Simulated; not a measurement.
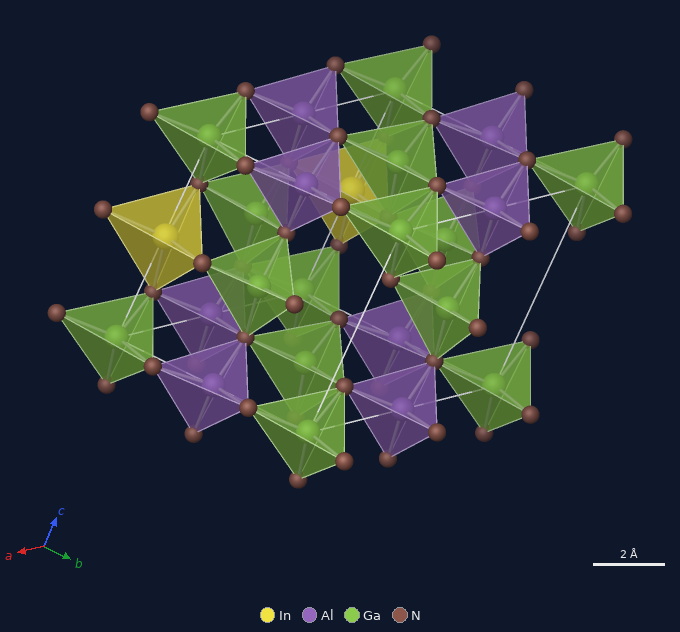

The structure (polyhedral view of the cell of the calculation, seen at an oblique angle; polyhedra are completed across the faces of the cell).

# Single-point calculation of Al₂InGa₄N₈ (part 1 of 3)

System: Al₂InGa₄N₈ (defect cell, 15 atoms in the cell).
Method: DFT, PBE, plane waves, PAW, spin-polarised.

The structure derives from a Materials Project entry. Figures and captions count atoms from 1; the log counts them from 0 in places.

### Input
```yaml
crystal:
  lattice:
    - [3.1682734759, 3.1682734759, -4.4631407588]
    - [-3.1682734759, 3.1682734759, 4.4631407588]
    - [3.1682734759, -3.1682734759, 4.4631407588]
  atoms:
    - { symbol: In, position: [0.0, 0.0093164166, 0.5093164166] }
    - { symbol: Al, position: [0.5, 0.0034856024, 0.0034856024] }
    - { symbol: Al, position: [0.0, 0.5032882793, 0.0032882793] }
    - { symbol: Ga, position: [0.5083381495, 0.5069594734, 0.0015897342] }
    - { symbol: Ga, position: [0.4916618505, -0.0067484153, 0.4986213239] }
    - { symbol: Ga, position: [-0.0053697392, -0.0067484153, 0.0015897342] }
    - { symbol: Ga, position: [0.0053697392, 0.5069594734, 0.4986213239] }
    - { symbol: "N", position: [0.2805990917, 0.4132243789, 0.6326252872], spin: 0.14 }
    - { symbol: "N", position: [0.2484180355, 0.8693646274, 0.1209465919] }
    - { symbol: "N", position: [0.7194009083, 0.8520261956, 0.6326252872], spin: 0.14 }
    - { symbol: "N", position: [0.7515819645, 0.3725285564, 0.1209465919] }
    - { symbol: "N", position: [0.2185249276, 0.3617194871, 0.0802444147] }
    - { symbol: "N", position: [0.2674136349, 0.8764524266, 0.6438660615], spin: 0.46 }
    - { symbol: "N", position: [0.7325863651, 0.8764524266, 0.1090387917], spin: 0.46 }
    - { symbol: "N", position: [0.7814750724, 0.3617194871, 0.6431945594] }
basis:
  ecutwfc: 420
  xc_grid: 2
kpoints:
  mp_grid: { grid: [3, 3, 3], shift: [0.0, 0.0, 0.0] }
hamiltonian:
  xc: pbe
scf:
  occupations: { method: gaussian, width: 0.02 }
  initial_density: { chi_scale: 0.0 }
output:
  forces: true
  eigenvalues: true
magnetization:
  spin_polarized: true
```

Hardware: 4 threads of AMD EPYC (Zen 5), 32 GiB of memory available, shared host.

Command:
```bash
dft run input.yaml --threads 4 --pin off --max-ram 10240MiB --backend cpu --events-out ev --progress --plain --runs-dir out
```

### What the program printed
```
Engine: dft, x86_64-unknown-linux-gnu
Pseudopotentials: kind: paw
Pseudopotential: In, paw, valence charge 13, recommended cutoff 420 eV (normal), In.paw
Pseudopotential: Al, paw, valence charge 3, recommended cutoff 420 eV (normal), Al.paw
Pseudopotential: Ga, paw, valence charge 13, recommended cutoff 420 eV (normal), Ga.paw
Pseudopotential: N, paw, valence charge 5, recommended cutoff 420 eV (normal), N.paw
Functional definition: PBE
  parameter kappa = 0.804
  parameter beta = 0.06672455060314922
  exchange = pbe_x(kappa = kappa, mu = beta*pi^2/3)
  correlation = pbe_c(beta = beta)
Crystal: 15 atoms, lattice volume = 179.203 Å³
Basis set: ecut = 420 eV, 3495 PW (Γ), exchange–correlation on 90×90×90 points (8 copies of the dense FFT grid, shifted against one another)
Bands: 72, of which v1, the nominal top of the filled ones, is band 56 counted from 1 (55 counted from 0)
Symmetry: 4 space group operations
Space group: Imm2 (ITA 44), of the structure as read, at distance tolerance 5.6e-5 Å
Magnetic group: BNS 44.229 (UNI 327), of the structure as read, at distance tolerance 5.6e-5 Å
k-points: 8 of 27 (time reversal used)
Non-local potential: In, projectors of the file, l = 0: 2, l = 1: 2, l = 2: 2, l = 3: 2
Non-local potential: Al, projectors of the file, l = 0: 2, l = 1: 2, l = 2: 1
Non-local potential: Ga, projectors of the file, l = 0: 2, l = 1: 2, l = 2: 3, l = 3: 1
Non-local potential: N, projectors of the file, l = 0: 2, l = 1: 2, l = 2: 1
PAW form: soft (Blöchl's): semilocal exchange-correlation on the pseudo side does not see the compensation charge
PAW one-centre angular grid: In, 590 points (default); XC on 64 Gauss nodes
PAW one-centre angular grid: Al, 110 points (default); XC on 64 Gauss nodes
PAW one-centre angular grid: Ga, 590 points (default); XC on 64 Gauss nodes
PAW one-centre angular grid: N, 110 points (default); XC on 64 Gauss nodes
Initial density: superposition of atomic densities (chi_scale 0, normalization cell)
Starting moments: Σ|m| = 1.2 μB on 4 of 15 sites
Initial wavefunctions: pseudopotential atomic-orbital guess
Functional: x = pbe(κ = 0.804, μ = 0.2195149727645171), c = pbe(β = 0.06672455060314922)
```
